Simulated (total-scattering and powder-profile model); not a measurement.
# Peak widths in the powder pattern of Sr₇Ca₂Al₃O₁₂F₃: size and strain

Sr₇Ca₂Al₃O₁₂F₃ in the triclinic space group P1, a = 6.744 Å, b = 7.309 Å, c = 17.496 Å, α = 82.2°, β = 89.2° and γ = 63.0° (computed by DFT). The lines were simulated for Cu Kα₁ and Kα₂ radiation with everything equal but the crystallites: large ones, ones of 50 nm and 20 nm, and ones with a microstrain of 0.4 %. The left panel shows the shape that the simulation gives one line, without its neighbours; the right one shows the widths of all lines. All widths are those of the Kα₁ line alone; the Kα₂ line beside it widens the peak that is measured.

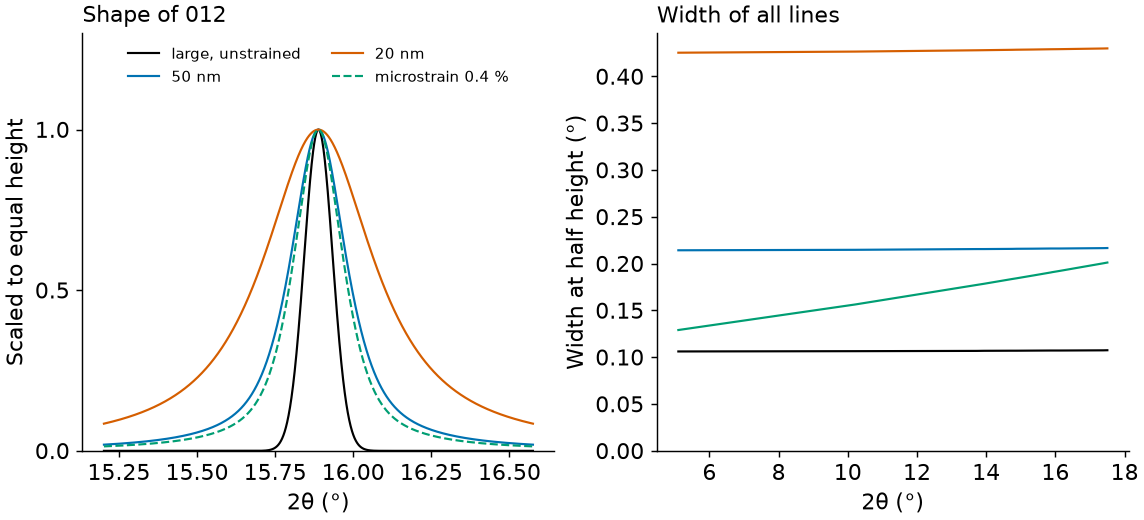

(012) at 15.9° is 0.107° wide for large, unstrained crystallites, which is the instrument's share, and 0.429° for crystallites of 20 nm. Scherrer's formula D = 0.9λ/(β cos θ), with the difference of 0.322° as β, gives 25 nm against the 20 nm put in; the two widths don't simply add, since the instrument's part is Gaussian and that of the size Lorentzian. Microstrain, a spread of the lattice constants, broadens lines by 4ε tan θ and so acts most at high angles (0.129° to 0.201° wide over this range at 0.4 %), while the size broadens them by 1/cos θ, nearly evenly at low angles. That difference tells the two apart. Whether Sr₇Ca₂Al₃O₁₂F₃ takes this structure at room conditions isn't tested here.
